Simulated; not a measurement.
# WS₂: electron bands, by element

Tungstenite (WS₂) in the hexagonal space group P6₃/mmc; a = 3.180 Å and c = 12.500 Å. A PBE calculation with spin–orbit coupling by the program (a plane-wave cutoff of 1007 eV and 12 × 12 × 4 k-points). The size of the dots shows how much of each state lies on each element, as shares of the weight projected on atoms.

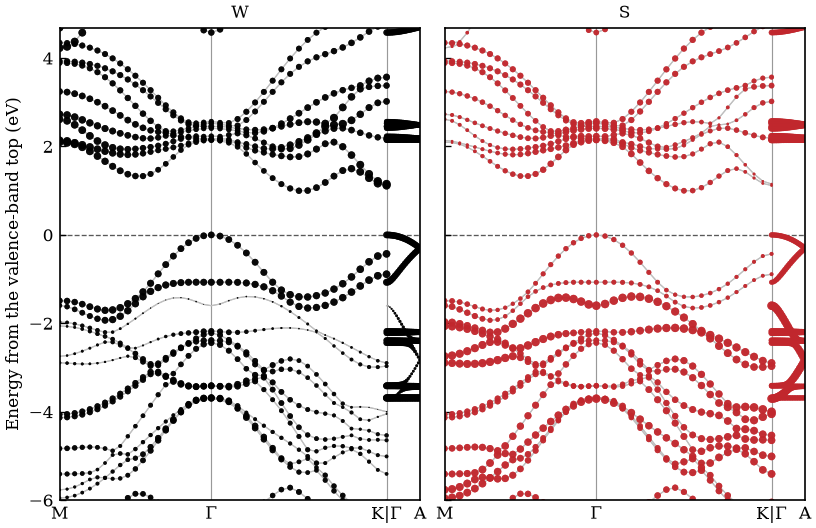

At the valence-band top, at Γ, 61 % of the weight lies on W and 39 % on S. At the conduction-band bottom, between K and Γ (about 50 % of the way from K), 55 % of the weight lies on W and 45 % on S. On the lines shown, the highest filled state is at Γ, the lowest empty one between K and Γ (about 50 % of the way from K). The gap between them is 1.00 eV and indirect; the smallest vertical gap is 1.55 eV, at K. PBE as a rule gives too small a gap, so the measured one is probably larger.

Cost of the run (SCF and bands, PBE, spin-orbit, WS2, 6 atoms, k-mesh 12×12×4, cutoff 1006.8 eV): 4.7 min of wall time on 4 threads of Arm Neoverse V1, shared host.
